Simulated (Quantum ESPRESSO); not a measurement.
# The Si K edge of CaSi₂: what the core hole does

CaSi₂ (space group R3̄m, No. 166); a = 3.838 Å and c = 15.836 Å. The absorbing Si atom has three Si at 2.41 Å as nearest neighbours. The Si K edge was computed with PBEsol in Quantum ESPRESSO's XSpectra, from dipole transitions into the empty bands. Each line is drawn as a Lorentzian of 0.4 eV half width that widens to 1.75 eV at 25 eV.

Both curves are for the same site and scaled to the same mean over the first 20 eV, so a change of the whole doesn't show. Each counts energy from its own Fermi level.

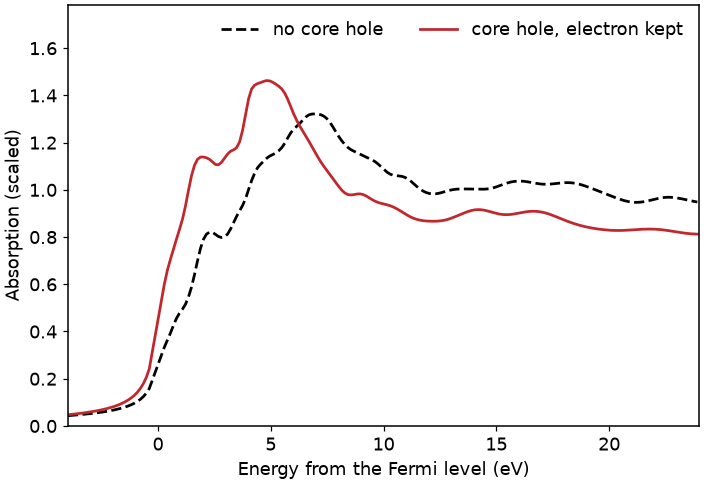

With the hole, the first 6 eV of the scaled curve hold 39 % more weight than without it. Point by point the curves differ by up to 32 % of the greatest height. One expects this: the hole pulls the empty states of its own atom down. Only 5.7 Å part a hole from its images, so a larger cell could change the shape somewhat. The cell comes from a calculation, not from diffraction.

Run times and hardware (PBEsol, CaSi2, cutoff 47 Ry), all on 4 MPI ranks of AMD EPYC 9R45 (Zen 5), shared host:

| program | run | atoms | k-mesh | core hole | wall time |
| --- | --- | --- | --- | --- | --- |
| Quantum ESPRESSO's pw.x | SCF | 3 | 8×8×8 | – | 12 s |
| Quantum ESPRESSO's xspectra.x | absorption spectrum | 3 | 9×9×9 | – | 2.2 min |
| Quantum ESPRESSO's pw.x | SCF | 9 | 5×5×5 | XCH | 34 s |
| Quantum ESPRESSO's xspectra.x | absorption spectrum | 9 | 6×6×6 | XCH | 4.2 min |

Each time is that of one step. Some steps read the files of earlier runs, which need not all be listed here.

[This study's Quantum ESPRESSO runs used version 7.5.]
